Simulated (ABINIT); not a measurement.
# BiTeI (P3m1): a self-consistent loop beyond G0W0, cycle by cycle

Aim: iterate the self-energy on BiTeI (P3m1) and follow the gap from cycle to cycle.

Calculated with ABINIT 10.8.3; LDA and many-body steps on it, plane waves.

**Experimental background.**

- Gap 0.38 eV: onset of interband transitions in optical conductivity (n-type crystal, Fermi level in conduction band); infrared reflectance, Kramers-Kronig; bulk crystal (single crystal, n-type about 5e19 cm-3) (“Temperature dependent infrared spectroscopy of the Rashba spin-splitting semiconductor BiTeI”, 2012, arxiv:1209.1656).

Report form: the programs' logs are mostly left out.

### 1. The starting structure

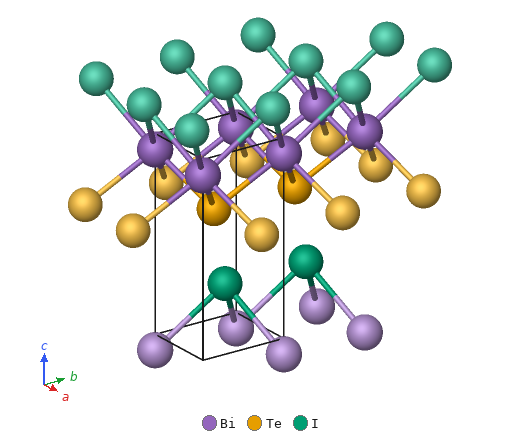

The cell as given, slightly off an axis (bismuth purple, tellurium orange, iodine teal). 1×2×1 cells are drawn. Some periodic images of atoms are drawn too.

Coordinates:

```cif
data_structure
_symmetry_space_group_name_H-M 'P3m1'
_symmetry_Int_Tables_number 156
_cell_length_a 4.3390
_cell_length_b 4.3390
_cell_length_c 6.8540
_cell_angle_alpha 90.000
_cell_angle_beta 90.000
_cell_angle_gamma 120.000
_cell_volume 111.75
loop_
_atom_site_label
_atom_site_type_symbol
_atom_site_symmetry_multiplicity
_atom_site_Wyckoff_symbol
_atom_site_fract_x
_atom_site_fract_y
_atom_site_fract_z
_atom_site_occupancy
Bi1 Bi 1 a 0.00000 0.00000 0.92105 1
Te1 Te 1 c 0.66667 0.33333 0.67495 1
I1 I 1 b 0.33333 0.66667 0.22330 1
```

 The runs that relaxed it are not among those shown. Spin-orbit coupling is left out unless a step names it.

### 2. Empty states on the mesh, 3×3×2 mesh, 126 bands

This step: ABINIT 10.8.3; DFT, LDA, plane waves, norm-conserving pseudopotentials.

The sums over transitions need many empty states on a uniform mesh; this step solves for them.

Contents of run.abi:

```
acell 3*1.0 Angstrom
rprim 
  4.339000001720 -0.000000000399 0.000000000000
  -2.169500000514 3.757684228710 0.000000000000
  0.000000000000 0.000000000000 6.854000000000
ntypat 3
znucl 83 52 53
natom 3
typat 1 2 3
xred 
  -0.000000000000 -0.000000000000 0.921045105949
  0.666666666667 0.333333333333 0.674954292903
  0.333333333333 0.666666666667 0.223300591148
pp_dirpath "pseudos"
pseudos "Bi.upf, Te.upf, I.upf"
ecut 39
ngkpt 3 3 2
nshiftk 1
shiftk 0 0 0
kptopt 1
chksymbreak 0
iscf -2
irdden 1
istwfk *1
nband 126
nbdbuf 10
tolwfr 1e-09
nstep 60
prtvol 0
indata_prefix "in"
outdata_prefix "out"
tmpdata_prefix "tmp"
```

On the command line:

```console
$ OMP_NUM_THREADS=1 mpirun -n 8 abinit run.abi > log
```

The job ended after 1.7 min (8 MPI ranks of Arm Neoverse N1, shared host; peak memory 0.76 GiB; 13 min of CPU time).

Numbers from this step:

| Quantity | Value |
| --- | --- |
| gap | 1.113 eV |
| k of the valence top | 0, 0, 0.5 |
| k of the conduction bottom | 0, 0, 0.5 |
| least direct gap | 1.113 eV |
| k points computed | 6 |
| lowest point of the top converged band, above the valence top | 40.51 eV |

On this mesh the gap is 1.113 eV.

The density comes from a self-consistent run that is not shown.

### 3. Screening, 3×3×2 mesh, 116 bands, screening to 108.8 eV

The RPA dielectric matrix is built and inverted for each q.

This step: RPA screening on LDA, plane waves, norm-conserving pseudopotentials.

Edit run.abi of step 2 so:

```diff
@@ -21,10 +21,11 @@
 chksymbreak 0
-iscf -2
-irdden 1
 istwfk *1
-nband 126
-nbdbuf 10
-tolwfr 1e-09
-nstep 60
-prtvol 0
+occopt 1
+irdwfk 1
+optdriver 3
+nband 116
+ecuteps 4
+inclvkb 2
+awtr 1
+symchi 1
 indata_prefix "in"
```

Wall time 73 s (8 MPI ranks); peak memory 2.2 GiB; 9.7 min of CPU time.

This step gave:

| Quantity | Value |
| --- | --- |
| ε∞ with local fields, on this mesh, along the program's q direction | 15.63 |
| the same without local fields | 18.88 |
| plasma frequency | 28.10 eV |
| plane waves in the screening matrix | 299 |

Local fields lower ε∞ by 17 %. On a Γ-centred mesh this coarse the value itself is usually too large, while a short band sum pulls it down.

### 4. G0W0

The self-energy is evaluated for the states that the input lists, and the levels follow from it, in one-shot runs by the linearised quasiparticle equation.

This step: G0W0 on LDA, plane waves, norm-conserving pseudopotentials.

Edit run.abi of step 3 so:

```diff
@@ -24,8 +24,17 @@
 irdwfk 1
-optdriver 3
+optdriver 4
 nband 116
+gwcalctyp 0
+ecutsigx 39
+symsigma 1
+nkptgw 2
+kptgw 
+  0.0000000000 0.0000000000 0.5000000000
+  0.0000000000 0.0000000000 0.0000000000
+bdgw 
+  30 35
+  30 35
 ecuteps 4
-inclvkb 2
-awtr 1
-symchi 1
+irdscr 1
+ppmodel 1
 indata_prefix "in"
```

The job ended after 18 s (8 MPI ranks; peak memory 1.6 GiB).

Numbers from this step:

```
G0W0 gap on the points computed              : 1.587 eV
starting gap on the mesh                     : 1.113 eV
k of the valence top                         : 0, 0, 0.5
k of the conduction bottom                   : 0, 0, 0.5
Z at the valence top                         : 0.794
Z at the conduction bottom                   : 0.805
least direct G0W0 gap on the computed points : 1.587 eV
```

The gap on the mesh goes from 1.11 eV to 1.59 eV, a correction of +0.47 eV.

### 5. QSGW, cycle 1

This step: QSGW on LDA, plane waves, norm-conserving pseudopotentials.

Edit run.abi of step 4 so:

```diff
@@ -26,12 +26,20 @@
 nband 116
-gwcalctyp 0
+gwcalctyp 28
 ecutsigx 39
-symsigma 1
-nkptgw 2
+symsigma 0
+nkptgw 6
 kptgw 
+  0.0000000000 0.0000000000 0.0000000000
+  0.3333333333 0.0000000000 0.0000000000
+  0.3333333333 0.3333333333 0.0000000000
   0.0000000000 0.0000000000 0.5000000000
-  0.0000000000 0.0000000000 0.0000000000
+  0.3333333333 0.0000000000 0.5000000000
+  0.3333333333 0.3333333333 0.5000000000
 bdgw 
-  30 35
-  30 35
+  24 38
+  24 38
+  24 38
+  24 38
+  24 38
+  24 38
 ecuteps 4
@@ -39,2 +47,3 @@
 ppmodel 1
+rhoqpmix 0.3
 indata_prefix "in"
```

Elapsed: 2.7 min, on 8 MPI ranks; peak memory 3.3 GiB; 21 min of CPU time.

Numbers from this step:

| Property | Result |
| --- | --- |
| quasiparticle gap on the mesh | 1.740 eV |
| gap of the density functional on the mesh | 1.113 eV |
| k of the valence top | 0, 0, 0.5 |
| k of the conduction bottom | 0, 0, 0.5 |
| Z at the valence top | 1 |
| Z at the conduction bottom | 1 |
| least direct quasiparticle gap on the computed points | 1.740 eV |

Against G0W0 in ABINIT (3×3×2 mesh, 116 bands, screening to 108.8 eV, Godby-Needs plasmon pole), the gap moves by +0.153 eV.

### 6. Screening, 3×3×2 mesh, 116 bands, screening to 108.8 eV

This step: RPA screening on LDA, plane waves, norm-conserving pseudopotentials.

Contents of run.abi:

```
acell 3*1.0 Angstrom
rprim 
  4.339000001720 -0.000000000399 0.000000000000
  -2.169500000514 3.757684228710 0.000000000000
  0.000000000000 0.000000000000 6.854000000000
ntypat 3
znucl 83 52 53
natom 3
typat 1 2 3
xred 
  -0.000000000000 -0.000000000000 0.921045105949
  0.666666666667 0.333333333333 0.674954292903
  0.333333333333 0.666666666667 0.223300591148
pp_dirpath "pseudos"
pseudos "Bi.upf, Te.upf, I.upf"
ecut 39
ngkpt 3 3 2
nshiftk 1
shiftk 0 0 0
kptopt 1
chksymbreak 0
istwfk *1
occopt 1
irdwfk 1
optdriver 3
nband 116
ecuteps 4
inclvkb 2
awtr 1
symchi 1
gwcalctyp 28
mbpt_sciss 0.798 eV
nqptdm 1
qptdm 
  0 0 0
indata_prefix "in"
outdata_prefix "out"
tmpdata_prefix "tmp"
```

Run time: 28 s. Hardware: 8 MPI ranks; peak memory 2.1 GiB.

This step gave:

* ε∞ with local fields, on this mesh, along the program's q direction: 12.39
* the same without local fields: 14.68
* plasma frequency: 28.10 eV
* plane waves in the screening matrix: 299

This screening uses the functional's bands under a rigid shift, the mean opening of the cycle before.

### 7. Screening, 3×3×2 mesh, 116 bands, screening to 108.8 eV

This step: RPA screening on LDA from quasiparticle energies and orbitals, plane waves, norm-conserving pseudopotentials.

Edit run.abi of step 6 so:

```diff
@@ -30,7 +30,11 @@
 symchi 1
+irdqps 1
 gwcalctyp 28
-mbpt_sciss 0.798 eV
-nqptdm 1
+nqptdm 5
 qptdm 
-  0 0 0
+  0.3333333333 0.0000000000 0.0000000000
+  0.3333333333 0.3333333333 0.0000000000
+  0.0000000000 0.0000000000 0.5000000000
+  0.3333333333 0.0000000000 0.5000000000
+  0.3333333333 0.3333333333 0.5000000000
 indata_prefix "in"
```

Contents of mrgscr.stdin:

```
2
merged
q0_SCR
out_SCR
1
```

On the command line:

```console
$ OMP_NUM_THREADS=1 mpirun -n 8 abinit run.abi > log; mrgscr < mrgscr.stdin
```

Run time: 56 s. Hardware: 8 MPI ranks; peak memory 2 GiB.

This step gave:

| Property | Result |
| --- | --- |
| plasma frequency | 28.10 eV |
| plane waves in the screening matrix | 299 |

This screening reads the quasiparticle levels of the cycle before.

### 8. QSGW, cycle 2

The corrected levels of the last cycle go back in.

This step: QSGW on LDA, plane waves, norm-conserving pseudopotentials.

Edit run.abi of step 7 so:

```diff
@@ -24,12 +24,10 @@
 irdwfk 1
-optdriver 3
+optdriver 4
 nband 116
-ecuteps 4
-inclvkb 2
-awtr 1
-symchi 1
-irdqps 1
 gwcalctyp 28
-nqptdm 5
-qptdm 
+ecutsigx 39
+symsigma 0
+nkptgw 6
+kptgw 
+  0.0000000000 0.0000000000 0.0000000000
   0.3333333333 0.0000000000 0.0000000000
@@ -39,2 +37,14 @@
   0.3333333333 0.3333333333 0.5000000000
+bdgw 
+  24 38
+  24 38
+  24 38
+  24 38
+  24 38
+  24 38
+ecuteps 4
+irdscr 1
+ppmodel 1
+irdqps 1
+rhoqpmix 0.3
 indata_prefix "in"
```

On the command line:

```console
$ OMP_NUM_THREADS=1 mpirun -n 8 abinit run.abi > log
```

Wall time 2.4 min (8 MPI ranks); peak memory 3.3 GiB; 20 min of CPU time.

This step gave:

- quasiparticle gap on the mesh: 1.857 eV
- gap of the density functional on the mesh: 1.113 eV
- k of the valence top: 0, 0, 0.5
- k of the conduction bottom: 0, 0, 0.5
- least direct quasiparticle gap on the computed points: 1.857 eV

Against the cycle before, the gap moves by +0.117 eV.

### 9. Screening, 3×3×2 mesh, 116 bands, screening to 108.8 eV

This step: RPA screening on LDA, plane waves, norm-conserving pseudopotentials.

Contents of run.abi:

```
acell 3*1.0 Angstrom
rprim 
  4.339000001720 -0.000000000399 0.000000000000
  -2.169500000514 3.757684228710 0.000000000000
  0.000000000000 0.000000000000 6.854000000000
ntypat 3
znucl 83 52 53
natom 3
typat 1 2 3
xred 
  -0.000000000000 -0.000000000000 0.921045105949
  0.666666666667 0.333333333333 0.674954292903
  0.333333333333 0.666666666667 0.223300591148
pp_dirpath "pseudos"
pseudos "Bi.upf, Te.upf, I.upf"
ecut 39
ngkpt 3 3 2
nshiftk 1
shiftk 0 0 0
kptopt 1
chksymbreak 0
istwfk *1
occopt 1
irdwfk 1
optdriver 3
nband 116
ecuteps 4
inclvkb 2
awtr 1
symchi 1
gwcalctyp 28
mbpt_sciss 0.864 eV
nqptdm 1
qptdm 
  0 0 0
indata_prefix "in"
outdata_prefix "out"
tmpdata_prefix "tmp"
```

The job ended after 23 s (8 MPI ranks; peak memory 2.2 GiB).

This step gave:

| Property | Result |
| --- | --- |
| ε∞ with local fields, on this mesh, along the program's q direction | 12.19 |
| the same without local fields | 14.43 |
| plasma frequency | 28.10 eV |
| plane waves in the screening matrix | 299 |

This screening uses the functional's bands under a rigid shift, the mean opening of the cycle before.

### 10. Screening, 3×3×2 mesh, 116 bands, screening to 108.8 eV

This step: RPA screening on LDA from quasiparticle energies and orbitals, plane waves, norm-conserving pseudopotentials.

Edit run.abi of step 9 so:

```diff
@@ -30,7 +30,11 @@
 symchi 1
+irdqps 1
 gwcalctyp 28
-mbpt_sciss 0.864 eV
-nqptdm 1
+nqptdm 5
 qptdm 
-  0 0 0
+  0.3333333333 0.0000000000 0.0000000000
+  0.3333333333 0.3333333333 0.0000000000
+  0.0000000000 0.0000000000 0.5000000000
+  0.3333333333 0.0000000000 0.5000000000
+  0.3333333333 0.3333333333 0.5000000000
 indata_prefix "in"
```

mrgscr.stdin is that of step 7.

On the command line:

```console
$ OMP_NUM_THREADS=1 mpirun -n 8 abinit run.abi > log; mrgscr < mrgscr.stdin
```

It took 39 s on 8 MPI ranks; peak memory 2 GiB; 5.2 min of CPU time.

Numbers from this step:

| Quantity | Value |
| --- | --- |
| plasma frequency | 28.10 eV |
| plane waves in the screening matrix | 299 |

This screening reads the quasiparticle levels of the cycle before.

### 11. QSGW, cycle 3

This step: QSGW on LDA, plane waves, norm-conserving pseudopotentials.

Edit run.abi of step 10 so:

```diff
@@ -24,12 +24,10 @@
 irdwfk 1
-optdriver 3
+optdriver 4
 nband 116
-ecuteps 4
-inclvkb 2
-awtr 1
-symchi 1
-irdqps 1
 gwcalctyp 28
-nqptdm 5
-qptdm 
+ecutsigx 39
+symsigma 0
+nkptgw 6
+kptgw 
+  0.0000000000 0.0000000000 0.0000000000
   0.3333333333 0.0000000000 0.0000000000
@@ -39,2 +37,14 @@
   0.3333333333 0.3333333333 0.5000000000
+bdgw 
+  24 38
+  24 38
+  24 38
+  24 38
+  24 38
+  24 38
+ecuteps 4
+irdscr 1
+ppmodel 1
+irdqps 1
+rhoqpmix 0.3
 indata_prefix "in"
```

On the command line:

```console
$ OMP_NUM_THREADS=1 mpirun -n 8 abinit run.abi > log
```

Wall time 2 min (8 MPI ranks); peak memory 3.3 GiB.

This step gave:

* quasiparticle gap on the mesh: 1.862 eV
* gap of the density functional on the mesh: 1.113 eV
* k of the valence top: 0, 0, 0.5
* k of the conduction bottom: 0, 0, 0.5
* least direct quasiparticle gap on the computed points: 1.862 eV

Against the cycle before, the gap moves by +0.005 eV.

### 12. Screening, 3×3×2 mesh, 116 bands, screening to 108.8 eV

This step: RPA screening on LDA, plane waves, norm-conserving pseudopotentials.

Contents of run.abi:

```
acell 3*1.0 Angstrom
rprim 
  4.339000001720 -0.000000000399 0.000000000000
  -2.169500000514 3.757684228710 0.000000000000
  0.000000000000 0.000000000000 6.854000000000
ntypat 3
znucl 83 52 53
natom 3
typat 1 2 3
xred 
  -0.000000000000 -0.000000000000 0.921045105949
  0.666666666667 0.333333333333 0.674954292903
  0.333333333333 0.666666666667 0.223300591148
pp_dirpath "pseudos"
pseudos "Bi.upf, Te.upf, I.upf"
ecut 39
ngkpt 3 3 2
nshiftk 1
shiftk 0 0 0
kptopt 1
chksymbreak 0
istwfk *1
occopt 1
irdwfk 1
optdriver 3
nband 116
ecuteps 4
inclvkb 2
awtr 1
symchi 1
gwcalctyp 28
mbpt_sciss 0.834 eV
nqptdm 1
qptdm 
  0 0 0
indata_prefix "in"
outdata_prefix "out"
tmpdata_prefix "tmp"
```

Run time: 25 s. Hardware: 8 MPI ranks; peak memory 2.1 GiB.

Numbers from this step:

| Property | Result |
| --- | --- |
| ε∞ with local fields, on this mesh, along the program's q direction | 12.28 |
| the same without local fields | 14.54 |
| plasma frequency | 28.10 eV |
| plane waves in the screening matrix | 299 |

This screening uses the functional's bands under a rigid shift, the mean opening of the cycle before.

### 13. Screening, 3×3×2 mesh, 116 bands, screening to 108.8 eV

This step: RPA screening on LDA from quasiparticle energies and orbitals, plane waves, norm-conserving pseudopotentials.

Edit run.abi of step 12 so:

```diff
@@ -30,7 +30,11 @@
 symchi 1
+irdqps 1
 gwcalctyp 28
-mbpt_sciss 0.834 eV
-nqptdm 1
+nqptdm 5
 qptdm 
-  0 0 0
+  0.3333333333 0.0000000000 0.0000000000
+  0.3333333333 0.3333333333 0.0000000000
+  0.0000000000 0.0000000000 0.5000000000
+  0.3333333333 0.0000000000 0.5000000000
+  0.3333333333 0.3333333333 0.5000000000
 indata_prefix "in"
```

mrgscr.stdin is that of step 10.

On the command line:

```console
$ OMP_NUM_THREADS=1 mpirun -n 8 abinit run.abi > log; mrgscr < mrgscr.stdin
```

It took 43 s on 8 MPI ranks; peak memory 2 GiB; 5.7 min of CPU time.

Numbers from this step:

* plasma frequency: 28.10 eV
* plane waves in the screening matrix: 299

This screening reads the quasiparticle levels of the cycle before.

### 14. QSGW, cycle 4

This step: QSGW on LDA, plane waves, norm-conserving pseudopotentials.

Edit run.abi of step 13 so:

```diff
@@ -24,12 +24,10 @@
 irdwfk 1
-optdriver 3
+optdriver 4
 nband 116
-ecuteps 4
-inclvkb 2
-awtr 1
-symchi 1
-irdqps 1
 gwcalctyp 28
-nqptdm 5
-qptdm 
+ecutsigx 39
+symsigma 0
+nkptgw 6
+kptgw 
+  0.0000000000 0.0000000000 0.0000000000
   0.3333333333 0.0000000000 0.0000000000
@@ -39,2 +37,14 @@
   0.3333333333 0.3333333333 0.5000000000
+bdgw 
+  24 38
+  24 38
+  24 38
+  24 38
+  24 38
+  24 38
+ecuteps 4
+irdscr 1
+ppmodel 1
+irdqps 1
+rhoqpmix 0.3
 indata_prefix "in"
```

On the command line:

```console
$ OMP_NUM_THREADS=1 mpirun -n 8 abinit run.abi > log
```

It took 2.3 min on 8 MPI ranks; peak memory 3.3 GiB.

Numbers from this step:

* quasiparticle gap on the mesh: 1.832 eV
* gap of the density functional on the mesh: 1.113 eV
* k of the valence top: 0, 0, 0.5
* k of the conduction bottom: 0, 0, 0.5
* least direct quasiparticle gap on the computed points: 1.832 eV

Against the cycle before, the gap moves by −0.030 eV.

### 15. Screening, 3×3×2 mesh, 116 bands, screening to 108.8 eV

This step: RPA screening on LDA, plane waves, norm-conserving pseudopotentials.

Contents of run.abi:

```
acell 3*1.0 Angstrom
rprim 
  4.339000001720 -0.000000000399 0.000000000000
  -2.169500000514 3.757684228710 0.000000000000
  0.000000000000 0.000000000000 6.854000000000
ntypat 3
znucl 83 52 53
natom 3
typat 1 2 3
xred 
  -0.000000000000 -0.000000000000 0.921045105949
  0.666666666667 0.333333333333 0.674954292903
  0.333333333333 0.666666666667 0.223300591148
pp_dirpath "pseudos"
pseudos "Bi.upf, Te.upf, I.upf"
ecut 39
ngkpt 3 3 2
nshiftk 1
shiftk 0 0 0
kptopt 1
chksymbreak 0
istwfk *1
occopt 1
irdwfk 1
optdriver 3
nband 116
ecuteps 4
inclvkb 2
awtr 1
symchi 1
gwcalctyp 28
mbpt_sciss 0.796 eV
nqptdm 1
qptdm 
  0 0 0
indata_prefix "in"
outdata_prefix "out"
tmpdata_prefix "tmp"
```

Run time: 25 s. Hardware: 8 MPI ranks; peak memory 2.1 GiB.

This step gave:

```yaml
eps_infinity_with_local_fields_on_this_mesh_along_the_program_s_q_direction: 12.40
the_same_without_local_fields: 14.69
plasma_frequency: 28.10 eV
plane_waves_in_the_screening_matrix: 299
```

This screening uses the functional's bands under a rigid shift, the mean opening of the cycle before.

### 16. Screening, 3×3×2 mesh, 116 bands, screening to 108.8 eV

This step: RPA screening on LDA from quasiparticle energies and orbitals, plane waves, norm-conserving pseudopotentials.

Edit run.abi of step 15 so:

```diff
@@ -30,7 +30,11 @@
 symchi 1
+irdqps 1
 gwcalctyp 28
-mbpt_sciss 0.796 eV
-nqptdm 1
+nqptdm 5
 qptdm 
-  0 0 0
+  0.3333333333 0.0000000000 0.0000000000
+  0.3333333333 0.3333333333 0.0000000000
+  0.0000000000 0.0000000000 0.5000000000
+  0.3333333333 0.0000000000 0.5000000000
+  0.3333333333 0.3333333333 0.5000000000
 indata_prefix "in"
```

mrgscr.stdin is that of step 13.

On the command line:

```console
$ OMP_NUM_THREADS=1 mpirun -n 8 abinit run.abi > log; mrgscr < mrgscr.stdin
```

Elapsed: 43 s, on 8 MPI ranks; peak memory 2 GiB; 5.7 min of CPU time.

Numbers from this step:

| Quantity | Value |
| --- | --- |
| plasma frequency | 28.10 eV |
| plane waves in the screening matrix | 299 |

This screening reads the quasiparticle levels of the cycle before.

### 17. QSGW, cycle 5

This step: QSGW on LDA, plane waves, norm-conserving pseudopotentials.

Edit run.abi of step 16 so:

```diff
@@ -24,12 +24,10 @@
 irdwfk 1
-optdriver 3
+optdriver 4
 nband 116
-ecuteps 4
-inclvkb 2
-awtr 1
-symchi 1
-irdqps 1
 gwcalctyp 28
-nqptdm 5
-qptdm 
+ecutsigx 39
+symsigma 0
+nkptgw 6
+kptgw 
+  0.0000000000 0.0000000000 0.0000000000
   0.3333333333 0.0000000000 0.0000000000
@@ -39,2 +37,14 @@
   0.3333333333 0.3333333333 0.5000000000
+bdgw 
+  24 38
+  24 38
+  24 38
+  24 38
+  24 38
+  24 38
+ecuteps 4
+irdscr 1
+ppmodel 1
+irdqps 1
+rhoqpmix 0.3
 indata_prefix "in"
```

On the command line:

```console
$ OMP_NUM_THREADS=1 mpirun -n 8 abinit run.abi > log
```

It took 2.2 min on 8 MPI ranks; peak memory 3.3 GiB; 18 min of CPU time.

This step gave:

| Property | Result |
| --- | --- |
| quasiparticle gap on the mesh | 1.810 eV |
| gap of the density functional on the mesh | 1.113 eV |
| k of the valence top | 0, 0, 0.5 |
| k of the conduction bottom | 0, 0, 0.5 |
| least direct quasiparticle gap on the computed points | 1.810 eV |

Against the cycle before, the gap moves by −0.022 eV.

[end of part 1 of 2]

[Paths, hosts, dates, memory and timing lines, banners, echoed tables and standing remarks are left out of the program output.]

[Logs are printed without paths, hosts, clocks, repeated set-up lines and the standing remarks that a program may print on its own settings, such as how far it seeks lower states.]

[Runs of the session that timed out or met a known fault of the program may be left out.]

[Hosts, paths, dates, database ids (printed as entryN), source tags and the programs' standing remarks are cut or masked in the printed files.]

[G0W0 gaps are taken among the corrected bands and points alone; a level outside them can change the order at an edge.]

[Where the unnamed code stands beside ABINIT at settings called matched, ABINIT's density can come from a denser mesh and the files from another edition; pairs whose starting gaps differed by over 0.03 eV were left out, so agreement reads better than it is.]
